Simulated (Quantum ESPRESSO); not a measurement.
# AgCl (Fm-3m): functionals and potentials for phonons

Aim: how far do the phonons of AgCl (Fm-3m) hang on the functional and the potentials?

Main program and level: Quantum ESPRESSO 7.5; DFT LDA, scalar-relativistic, plane waves, PseudoDojo norm-conserving pseudopotentials.

## 1. The structure

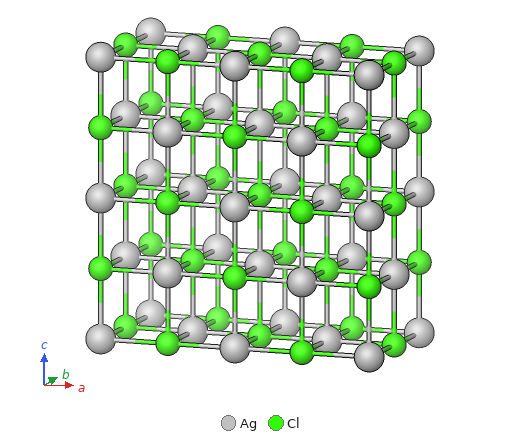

The starting structure, seen slightly off an axis (silver light grey, chlorine green). 2×1×2 cells are drawn. This picture shows the conventional cell, with its axes. Some periodic images of atoms are drawn too.

## 2. A first look

Before anything dear is run, a loose run with smearing shows whether this is a metal and how far the cell is from rest.

Contents of probe.in:

```
 &control
    calculation='scf',
    prefix='x',
    outdir='./tmp',
    pseudo_dir='./pseudo',
    tprnfor=.true.,
    tstress=.true.,
    verbosity='high',
 /
 &system
    ibrav=0,
    nat=2,
    ntyp=2,
    ecutwfc=86.0,
    occupations='smearing',
    smearing='gaussian',
    degauss=0.01,
 /
 &electrons
    conv_thr=1.0d-07,
    mixing_beta=0.7,
    electron_maxstep=100,
 /
ATOMIC_SPECIES
 Ag    107.8682  Ag.upf
 Cl     35.4500  Cl.upf
CELL_PARAMETERS angstrom
     0.000000000    2.772662997    2.772662997
     2.772662997    0.000000000    2.772662997
     2.772662997    2.772662997    0.000000000
ATOMIC_POSITIONS crystal
 Ag     0.000000000   0.000000000   0.000000000
 Cl     0.500000000   0.500000000   0.500000000
K_POINTS automatic
 6 6 6 0 0 0
```

On the command line:

```console
$ OMP_NUM_THREADS=1 mpirun -n 4 pw.x -nk 4 -in probe.in > probe.out
```

The log of the run:

```text
[banners, grids, parts of the stress and lines that vanish by symmetry left out]
Program PWSCF v.7.5
     Message from routine setup:
     using ibrav=0 with symmetry is DISCOURAGED, use correct ibrav instead
[...]
kinetic-energy cutoff     =      86.0000  Ry
     charge density cutoff     =     344.0000  Ry
     scf convergence threshold =      1.0E-07
[...]
Exchange-correlation= SLA  PW   NOGX NOGC
                           (   1   4   0   0   0   0   0)
[...]
48 Sym. Ops., with inversion, found
[...]
(     0          1          0      )
                  (     0          0          1      )
[...]
( -0.0000000  1.0000000  0.0000000 )
                  ( -0.0000000  0.0000000  1.0000000 )
[...]
(     1          0         -1      )
                  (     0          0         -1      )
[...]
(  0.0000000 -1.0000000 -0.0000000 )
[...]
(    -1          1          0      )
                  (     0          1         -1      )
[...]
( -1.0000000  0.0000000 -0.0000000 )
                  ( -0.0000000  1.0000000 -0.0000000 )
[...]
number of k points=    16  Gaussian smearing, width (Ry)=  0.0100
[...]
End of self-consistent calculation
[...]
the Fermi energy is     8.1804 ev
!    total energy              =    -342.81985633 Ry
[...]
convergence has been achieved in   6 iterations
[...]
atom    1 type  1   force =    -0.00000000   -0.00000000    0.00000000
     atom    2 type  2   force =     0.00000000    0.00000000   -0.00000000
[...]
Total force =     0.000000     Total SCF correction =     0.000000
[...]
total   stress  (Ry/bohr**3)                   (kbar)     P=      -54.82
[...]
XML data file, charge density, pseudopotentials, collected wavefunctions

   JOB DONE.
```

Run time: 7.5 s. Hardware: 4 MPI ranks of Intel Xeon at 2.70GHz, shared host.

This step gave:

| Item | Value |
| --- | --- |
| volume per atom | 21.32 Å³ |
| pressure | -5.482 GPa |
| gap on the k-mesh | 0.6145 eV |

A gap of 0.61 eV opens on this mesh, so the crystal is taken as an insulator; the start stands at -5.5 GPa.

## 3. Relaxation

The relaxation runs at a cutoff a fifth above that of the response, since stress converges more slowly with the basis than frequencies do. Forces and stress are brought to rest with tight thresholds.

Contents of relax.in:

```
 &control
    calculation='vc-relax',
    prefix='x',
    outdir='./tmp',
    pseudo_dir='./pseudo',
    tprnfor=.true.,
    tstress=.true.,
    forc_conv_thr=2.0d-05,
    etot_conv_thr=1.0d-07,
    nstep=40,
 /
 &system
    ibrav=0,
    nat=2,
    ntyp=2,
    ecutwfc=103,
    occupations='fixed',
    nbnd=15,
 /
 &electrons
    conv_thr=1.0d-11,
    mixing_beta=0.7,
    electron_maxstep=100,
 /
 &ions
 /
 &cell
    press_conv_thr=0.2,
 /
ATOMIC_SPECIES
 Ag    107.8682  Ag.upf
 Cl     35.4500  Cl.upf
CELL_PARAMETERS angstrom
     0.000000000    2.772662997    2.772662997
     2.772662997    0.000000000    2.772662997
     2.772662997    2.772662997    0.000000000
ATOMIC_POSITIONS crystal
 Ag     0.000000000   0.000000000   0.000000000
 Cl     0.500000000   0.500000000   0.500000000
K_POINTS automatic
 8 8 8 0 0 0
```

On the command line:

```console
$ OMP_NUM_THREADS=1 mpirun -n 4 pw.x -nk 4 -in relax.in > relax.out
```

The log of the run:

```text
[banners, grids, parts of the stress and lines that vanish by symmetry left out]
[banner, memory and clock lines left out]
Program PWSCF v.7.5

[...]
kinetic-energy cutoff     =     103.0000  Ry
     charge density cutoff     =     412.0000  Ry
     scf convergence threshold =      1.0E-11
[...]
energy convergence thresh.=      1.0E-07
     force convergence thresh. =      2.0E-05
     press convergence thresh. =      2.0E-01
     Exchange-correlation= SLA  PW   NOGX NOGC
                           (   1   4   0   0   0   0   0)
[...]
48 Sym. Ops., with inversion, found
[...]
number of k points=    29
[...]
End of self-consistent calculation
[...]
highest occupied, lowest unoccupied level (ev):     7.8408    8.4554
!    total energy              =    -342.81992498 Ry
[...]
convergence has been achieved in   9 iterations
[...]
atom    1 type  1   force =     0.00000000   -0.00000000    0.00000000
     atom    2 type  2   force =     0.00000000    0.00000000   -0.00000000
     Total force =     0.000000     Total SCF correction =     0.000000
[...]
total   stress  (Ry/bohr**3)                   (kbar)     P=      -55.63
[...]
number of bfgs steps    =   0
[...]
CELL_PARAMETERS (angstrom)
[...]
ATOMIC_POSITIONS (crystal)
Ag              -0.0000000000        0.0000000000        0.0000000000
Cl               0.5000000000        0.5000000000        0.5000000000
[...]
New effective cutoffs (rho, wfc):  419.16  104.97
[...]
End of self-consistent calculation
[...]
highest occupied, lowest unoccupied level (ev):     8.3341    8.9465
!    total energy              =    -342.82266443 Ry
[...]
convergence has been achieved in   7 iterations
[...]
atom    1 type  1   force =     0.00000000    0.00000000    0.00000000
     atom    2 type  2   force =     0.00000000    0.00000000   -0.00000000
     Total force =     0.000000     Total SCF correction =     0.000000
[...]
total   stress  (Ry/bohr**3)                   (kbar)     P=      -43.69
[...]
number of bfgs steps    =   1
[...]
CELL_PARAMETERS (angstrom)
[...]
ATOMIC_POSITIONS (crystal)
Ag              -0.0000000000        0.0000000000        0.0000000000
Cl               0.5000000000        0.5000000000        0.5000000000
[...]
New effective cutoffs (rho, wfc):  431.43  108.05
[...]
End of self-consistent calculation
[...]
highest occupied, lowest unoccupied level (ev):     9.1122    9.7289
!    total energy              =    -342.82532135 Ry
[...]
convergence has been achieved in   9 iterations
[...]
atom    1 type  1   force =    -0.00000000    0.00000000    0.00000000
     atom    2 type  2   force =     0.00000000    0.00000000    0.00000000
     Total force =     0.000000     Total SCF correction =     0.000000
[...]
total   stress  (Ry/bohr**3)                   (kbar)     P=      -21.28
[...]
number of bfgs steps    =   2
[...]
CELL_PARAMETERS (angstrom)
[...]
ATOMIC_POSITIONS (crystal)
[...]
New effective cutoffs (rho, wfc):  442.91  110.92
[...]
End of self-consistent calculation
[...]
highest occupied, lowest unoccupied level (ev):     9.8527   10.4820
!    total energy              =    -342.82595573 Ry
[...]
convergence has been achieved in   8 iterations
[...]
atom    1 type  1   force =     0.00000000   -0.00000000   -0.00000000
     atom    2 type  2   force =    -0.00000000   -0.00000000    0.00000000
     Total force =     0.000000     Total SCF correction =     0.000000
[...]
total   stress  (Ry/bohr**3)                   (kbar)     P=        4.29
[...]
number of bfgs steps    =   3
[...]
CELL_PARAMETERS (angstrom)
[...]
ATOMIC_POSITIONS (crystal)
[...]
New effective cutoffs (rho, wfc):  441.00  110.44
[...]
End of self-consistent calculation
[...]
highest occupied, lowest unoccupied level (ev):     9.7283   10.3549
!    total energy              =    -342.82597835 Ry
[...]
convergence has been achieved in   7 iterations
[...]
atom    1 type  1   force =    -0.00000000    0.00000000   -0.00000000
     atom    2 type  2   force =     0.00000000   -0.00000000   -0.00000000
     Total force =     0.000000     Total SCF correction =     0.000000
[...]
total   stress  (Ry/bohr**3)                   (kbar)     P=       -0.30
[...]
number of bfgs steps    =   4
[...]
CELL_PARAMETERS (angstrom)
[...]
ATOMIC_POSITIONS (crystal)
[...]
New effective cutoffs (rho, wfc):  441.12  110.47
[...]
End of self-consistent calculation
[...]
highest occupied, lowest unoccupied level (ev):     9.7365   10.3633
!    total energy              =    -342.82597846 Ry
[...]
convergence has been achieved in   5 iterations
[...]
atom    1 type  1   force =    -0.00000000   -0.00000000   -0.00000000
     atom    2 type  2   force =    -0.00000000   -0.00000000    0.00000000
     Total force =     0.000000     Total SCF correction =     0.000000
[...]
total   stress  (Ry/bohr**3)                   (kbar)     P=       -0.00
[...]
number of bfgs steps    =   5
[...]
small trust_radius: resetting bfgs history
[...]
CELL_PARAMETERS (angstrom)
[...]
ATOMIC_POSITIONS (crystal)
[...]
New effective cutoffs (rho, wfc):  441.12  110.47
[...]
End of self-consistent calculation
[...]
highest occupied, lowest unoccupied level (ev):     9.7365   10.3633
!    total energy              =    -342.82597846 Ry
[...]
convergence has been achieved in   1 iterations
[...]
atom    1 type  1   force =     0.00000000    0.00000000    0.00000000
     atom    2 type  2   force =    -0.00000000   -0.00000000    0.00000000
     Total force =     0.000000     Total SCF correction =     0.000000
[...]
total   stress  (Ry/bohr**3)                   (kbar)     P=       -0.00
[...]
bfgs converged in   7 scf cycles and   6 bfgs steps
[...]
End of BFGS Geometry Optimization
     Final enthalpy           =    -342.8259784629 Ry
     File ./tmp/x.bfgs deleted, as requested
[...]
CELL_PARAMETERS (angstrom)
[...]
ATOMIC_POSITIONS (crystal)
Ag              -0.0000000000       -0.0000000000        0.0000000000
Cl               0.5000000000        0.5000000000        0.5000000000
[...]
Final scf calculation at the relaxed structure.
[...]
kinetic-energy cutoff     =     103.0000  Ry
     charge density cutoff     =     412.0000  Ry
     scf convergence threshold =      1.0E-13
[...]
press convergence thresh. =      2.0E-01
     Exchange-correlation= SLA  PW   NOGX NOGC
                           (   1   4   0   0   0   0   0)
[...]
48 Sym. Ops., with inversion, found
[...]
number of k points=    29
[...]
End of self-consistent calculation
[...]
highest occupied, lowest unoccupied level (ev):     9.7365   10.3633
!    total energy              =    -342.82597410 Ry
[...]
convergence has been achieved in  11 iterations
[...]
atom    1 type  1   force =     0.00000000    0.00000000   -0.00000000
     atom    2 type  2   force =    -0.00000000    0.00000000    0.00000000
     Total force =     0.000000     Total SCF correction =     0.000000
[...]
total   stress  (Ry/bohr**3)                   (kbar)     P=       -0.03
[...]
XML data file, charge density, pseudopotentials, collected wavefunctions
```

Elapsed: 69 s, on 4 MPI ranks.

Step by step:

```csv
step,energy less that of the first step (eV),largest force (eV/Å),pressure (GPa),volume (Å³)
1,0.0000,0.0000,-5.56,42.63
2,-0.0373,0.0000,-4.37,41.43
3,-0.0734,0.0000,-2.13,39.68
4,-0.0821,0.0000,0.43,38.15
5,-0.0824,0.0000,-0.03,38.39
6,-0.0824,0.0000,0.00,38.38
7,-0.0824,0.0000,0.00,38.38
8,-0.0823,0.0000,0.00,38.38
```

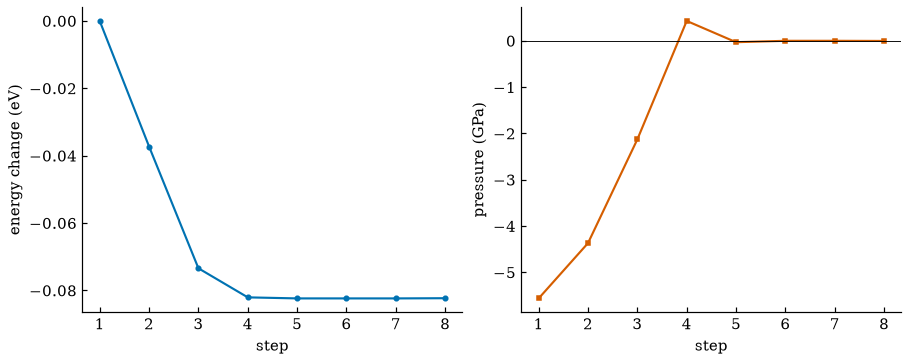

Energy and pressure along the relaxation.

```csv
"conventional cell, symmetrised",before,after,change
a (Å),5.545,5.354,-3.4 %
b (Å),5.545,5.354,-3.4 %
c (Å),5.545,5.354,-3.4 %
volume (Å³/atom),21.32,19.19,-10.0 %
```

The relaxed structure:

```xyz
2
Lattice="0.0000 2.6772 2.6772 2.6772 0.0000 2.6772 2.6772 2.6772 0.0000" Properties=species:S:1:pos:R:3 pbc="T T T"
Ag    0.0000    0.0000    0.0000
Cl    2.6772    2.6772    2.6772
```

The last row of the table of steps is pw.x's closing run on a basis chosen anew for the final cell, so its energy can jump.

This step gave:

```yaml
volume_per_atom: 19.19 Å³
pressure: -0.003000 GPa
gap_on_the_k_mesh: 0.6268 eV
```

The volume changes by -10.0 % from the cell with which this run began.

## 4. Self-consistent run for the response

Perturbation theory inherits every error of the wavefunctions, so the threshold is set near the limit of the arithmetic. With a gap, occupations are fixed, which also allows the response to an electric field.

Contents of scf.in:

```
 &control
    calculation='scf',
    prefix='x',
    outdir='./tmp',
    pseudo_dir='./pseudo',
    tprnfor=.true.,
    tstress=.true.,
 /
 &system
    ibrav=0,
    nat=2,
    ntyp=2,
    ecutwfc=86.0,
    occupations='fixed',
    nbnd=15,
 /
 &electrons
    conv_thr=1.0d-12,
    mixing_beta=0.7,
    electron_maxstep=100,
 /
ATOMIC_SPECIES
 Ag    107.8682  Ag.upf
 Cl     35.4500  Cl.upf
CELL_PARAMETERS angstrom
     0.000000000    2.677219623    2.677219623
     2.677219623    0.000000000    2.677219623
     2.677219623    2.677219623    0.000000000
ATOMIC_POSITIONS crystal
 Ag     0.000000000   0.000000000   0.000000000
 Cl     0.500000000   0.500000000   0.500000000
K_POINTS automatic
 8 8 8 0 0 0
```

On the command line:

```console
$ OMP_NUM_THREADS=1 mpirun -n 4 pw.x -nk 4 -in scf.in > scf.out
```

The log of the run:

```text
[banners, grids, parts of the stress and lines that vanish by symmetry left out]
[banner, memory and clock lines left out]
Program PWSCF v.7.5

[...]
kinetic-energy cutoff     =      86.0000  Ry
     charge density cutoff     =     344.0000  Ry
     scf convergence threshold =      1.0E-12
[...]
Exchange-correlation= SLA  PW   NOGX NOGC
                           (   1   4   0   0   0   0   0)
[...]
48 Sym. Ops., with inversion, found
[...]
number of k points=    29
[...]
End of self-consistent calculation
[...]
highest occupied, lowest unoccupied level (ev):     9.7365   10.3634
!    total energy              =    -342.82595535 Ry
[...]
convergence has been achieved in  10 iterations
[...]
atom    1 type  1   force =     0.00000000    0.00000000    0.00000000
     atom    2 type  2   force =     0.00000000    0.00000000    0.00000000
     Total force =     0.000000     Total SCF correction =     0.000000
[...]
total   stress  (Ry/bohr**3)                   (kbar)     P=       -0.14
[...]
XML data file, charge density, pseudopotentials, collected wavefunctions
```

Wall time 8.8 s (4 MPI ranks).

Read from the output:

```yaml
pressure: -0.01400 GPa
gap_on_the_k_mesh: 0.6269 eV
```

The cell stands at -0.014 GPa, close enough for phonons.

[end of part 1 of 4]

[Host names and launcher messages were left out of these logs when they were recorded.]

[Logs are printed without paths, hosts, clocks, repeated set-up lines and the standing remarks that a program may print on its own settings, such as how far it seeks lower states.]

[Hosts, paths, dates, database ids (printed as entryN), source tags and the programs' standing remarks are cut or masked in the printed files.]
